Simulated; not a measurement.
# CaAu₅: crystal structure

CaAu₅ (space group F4̄3m, No. 216); a = 7.720 Å. Cell and atoms were relaxed with PBEsol.

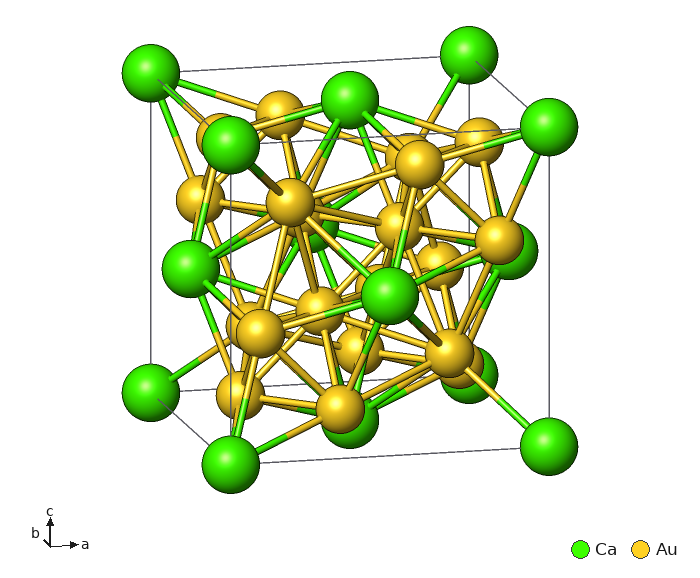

Thin lines mark the conventional cell.

Each Ca has 16 Au neighbours, twelve at 3.20 Å and four at 3.34 Å. Of the 20 Au atoms in the cell, 16 have six Au and three Ca neighbours, six at 2.72–2.74 Å and three at 3.20 Å. The other 4 have twelve Au and four Ca neighbours, twelve at 3.20 Å and four at 3.34 Å.

With 4 formula units in a cell of 460.1 Å³ the density is 14.80 g/cm³. The run says nothing on whether this crystal structure is the stable one.

The run (cell relaxation, PBEsol, CaAu5, 6 atoms, k-mesh 9×9×9, cutoff 420 eV) took 36 s on 4 threads of Arm Neoverse V1, shared host.
